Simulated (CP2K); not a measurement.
# ClNO (nitrosyl chloride) at HF/STO-3G

What is the vertical ionisation energy of ClNO (nitrosyl chloride) at HF/STO-3G? 

The calculation is run with CP2K 2026.2.

**Experimental background.**

From NIST CCCBDB, for the gas: dipole moment 1.9 D.

How close the calculation comes is told at the end.

### Step 1. Starting point

The species is ClNO (3 atoms), typed as a singlet with charge 0. SMILES: `O=NCl`. The coordinates come from a PBE0-D4/def2-TZVP relaxation.

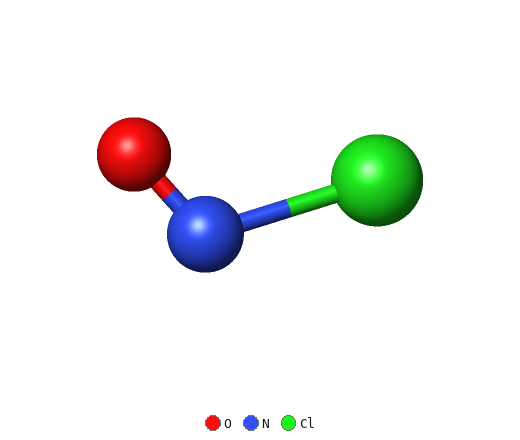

Viewed from a chosen angle; oxygen red, nitrogen blue, chlorine green.

### Step 2. A single-point energy at HF/STO-3G

Contents of calc.inp:

```
&GLOBAL
   PROJECT calc
   RUN_TYPE ENERGY
   PRINT_LEVEL MEDIUM
&END GLOBAL
&FORCE_EVAL
   METHOD Quickstep
   &DFT
      BASIS_SET_FILE_NAME ./sto_3g.basis
      POTENTIAL_FILE_NAME POTENTIAL
      &QS
         METHOD GAPW
         EPS_DEFAULT 1.0E-10
      &END QS
      &MGRID
         CUTOFF 280
         REL_CUTOFF 50
         NGRIDS 4
      &END MGRID
      &POISSON
         PERIODIC NONE
         POISSON_SOLVER MULTIPOLE
      &END POISSON
      &SCF
         SCF_GUESS ATOMIC
         EPS_SCF 1.0E-07
         MAX_SCF 100
         ADDED_MOS 5
         &DIAGONALIZATION
            ALGORITHM STANDARD
         &END DIAGONALIZATION
         &MIXING
            METHOD DIRECT_P_MIXING
            ALPHA 0.4
         &END MIXING
      &END SCF
      &XC
         &XC_FUNCTIONAL NONE
         &END XC_FUNCTIONAL
         &HF
            FRACTION 1
            &SCREENING
               EPS_SCHWARZ 1.0E-10
            &END SCREENING
            &MEMORY
               MAX_MEMORY 1050
            &END MEMORY
         &END HF
      &END XC
      &PRINT
         &MOMENTS
            PERIODIC F
            REFERENCE COM
            MAX_MOMENT 1
         &END MOMENTS
         &MO ON
            ENERGIES T
            OCCUPATION_NUMBERS T
            NDIGITS 6
            &EACH
               QS_SCF 0
            &END EACH
            ADD_LAST NUMERIC
         &END MO
         &LOWDIN ON
         &END LOWDIN
         &HIRSHFELD OFF
         &END HIRSHFELD
         &MO_MOLDEN ON
            NDIGITS 8
         &END MO_MOLDEN
      &END PRINT
   &END DFT
   &SUBSYS
      &CELL
         ABC 9.1 8.5 8
         PERIODIC NONE
      &END CELL
      &COORD
         UNIT bohr
         O      1.8898773    -0.6393510     0.9710925
         N      0.0983602    -1.1329853    -0.0677278
         Cl    -1.9882375     1.7723741    -0.9033647
      &END COORD
      &TOPOLOGY
         &CENTER_COORDINATES
         &END CENTER_COORDINATES
      &END TOPOLOGY
      &KIND O
         BASIS_SET STO-3G
         POTENTIAL ALL
         LEBEDEV_GRID 194
         RADIAL_GRID 100
      &END KIND
      &KIND N
         BASIS_SET STO-3G
         POTENTIAL ALL
         LEBEDEV_GRID 194
         RADIAL_GRID 100
      &END KIND
      &KIND Cl
         BASIS_SET STO-3G
         POTENTIAL ALL
         LEBEDEV_GRID 194
         RADIAL_GRID 100
      &END KIND
   &END SUBSYS
&END FORCE_EVAL
```

Started as:

```
$ OMP_NUM_THREADS=1 cp2k.psmp -i calc.inp > calc.out 2>&1
```

The program printed, shortened:

```text
CP2K| version string:                                       CP2K version 2026.2
[...]
 GLOBAL| Method name                                                        CP2K
[...]
 GLOBAL| Run type                                                         ENERGY
[...]
  Dipole moment [Debye]
[... 4 lines left out ...]
 MEMORY| Estimated peak process memory [MiB]                                 431
[...]
```

It took 5.4 s on 1 thread of Intel Xeon 6975P-C (Granite Rapids), shared host; peak memory 0.42 GiB.

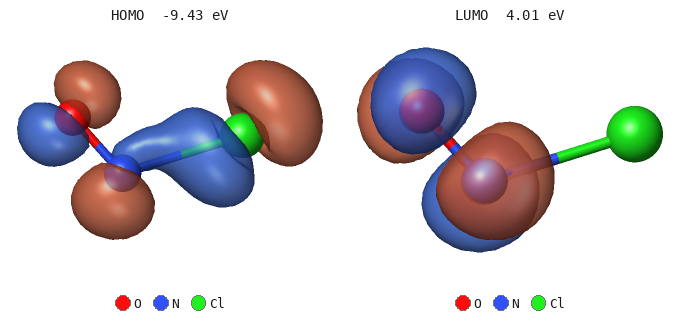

Frontier orbitals of this run, surfaces at ±0.2 Å^-3/2.

### Step 3. The doublet cation at the same level

Contents of calc.inp:

```
&GLOBAL
  PROJECT_NAME calc
  RUN_TYPE ENERGY
  PRINT_LEVEL MEDIUM
&END GLOBAL
&FORCE_EVAL
  METHOD Quickstep
  &DFT
    BASIS_SET_FILE_NAME ./sto_3g.basis
    POTENTIAL_FILE_NAME POTENTIAL
    CHARGE 1
    MULTIPLICITY 2
    LSD T
    &QS
      METHOD GAPW
      EPS_DEFAULT 1.0E-10
    &END QS
    &MGRID
      CUTOFF 280
      REL_CUTOFF 50
      NGRIDS 4
    &END MGRID
    &POISSON
      PERIODIC NONE
      POISSON_SOLVER MULTIPOLE
    &END POISSON
    &SCF
      SCF_GUESS ATOMIC
      EPS_SCF 1.0E-06
      MAX_SCF 40
      &OT ON
        MINIMIZER DIIS
        PRECONDITIONER FULL_ALL
      &END OT
      &OUTER_SCF
        EPS_SCF 1.0E-06
        MAX_SCF 5
      &END OUTER_SCF
    &END SCF
    &XC
      &XC_FUNCTIONAL NONE
      &END XC_FUNCTIONAL
      &HF
        FRACTION 1
        &SCREENING
          EPS_SCHWARZ 1.0E-10
          SCREEN_ON_INITIAL_P F
        &END SCREENING
        &INTERACTION_POTENTIAL
          POTENTIAL_TYPE COULOMB
        &END INTERACTION_POTENTIAL
        &MEMORY
          MAX_MEMORY 1050
        &END MEMORY
      &END HF
    &END XC
    &PRINT
      &MOMENTS
        PERIODIC F
        REFERENCE COM
        MAX_MOMENT 1
      &END MOMENTS
      &MO_CUBES
        NLUMO 3
        NHOMO -1
        WRITE_CUBE F
      &END MO_CUBES
      &LOWDIN ON
      &END LOWDIN
      &HIRSHFELD OFF
      &END HIRSHFELD
    &END PRINT
  &END DFT
  &SUBSYS
    &CELL
      ABC [angstrom] 9.1 8.5 8
      PERIODIC NONE
    &END CELL
    &COORD
      SCALED T
      O    0.61275879   0.44029353   0.56199500
      N    0.50857967   0.40956176   0.49328000
      Cl   0.38724121   0.59043824   0.43800500
    &END COORD
    &KIND O
      BASIS_SET STO-3G
      POTENTIAL ALL
      LEBEDEV_GRID 194
      RADIAL_GRID 100
    &END KIND
    &KIND N
      BASIS_SET STO-3G
      POTENTIAL ALL
      LEBEDEV_GRID 194
      RADIAL_GRID 100
    &END KIND
    &KIND Cl
      BASIS_SET STO-3G
      POTENTIAL ALL
      LEBEDEV_GRID 194
      RADIAL_GRID 100
    &END KIND
  &END SUBSYS
&END FORCE_EVAL
```

Started as:

```
$ OMP_NUM_THREADS=1 cp2k.psmp -i calc.inp > calc.out 2>&1
```

The program printed, shortened:

```text
CP2K| version string:                                       CP2K version 2026.2
[...]
 GLOBAL| Method name                                                        CP2K
[...]
 GLOBAL| Run type                                                         ENERGY
[...]
```

Run time: 22 s. Hardware: 1 thread of Intel Xeon 6975P-C (Granite Rapids), shared host; peak memory 0.43 GiB.

### Step 4. Outcome

At HF/STO-3G:

| quantity | value |
| --- | --- |
| singlet ClNO: total energy | -582.05715 Eh |
| singlet ClNO: dipole moment | 2.38 D |
| singlet ClNO: HOMO energy | -9.43 eV |
| singlet ClNO: LUMO energy | 4.01 eV |
| singlet ClNO: HOMO–LUMO gap | 13.44 eV |
| doublet cation: total energy | -581.73589 Eh |
| doublet cation: HOMO energy (highest over α and β) | -19.83 eV |
| doublet cation: LUMO energy (lowest over α and β) | -8.09 eV |
| doublet cation: ⟨S²⟩ | 1.028 |
| vertical ionisation energy (to the doublet cation) | 8.742 eV |

Removing an electron at fixed nuclei costs 8.74 eV (843 kJ/mol). The negative HOMO energy of the first species, 9.43 eV, lies 0.69 eV above that difference. At HF/STO-3G: The measured dipole moment is 1.90 D (NIST CCCBDB); the computed value is 0.48 D (25 %) too high. ⟨S²⟩ (doublet cation) is 1.03 where a pure doublet has 0.75: the reference is spin-contaminated.
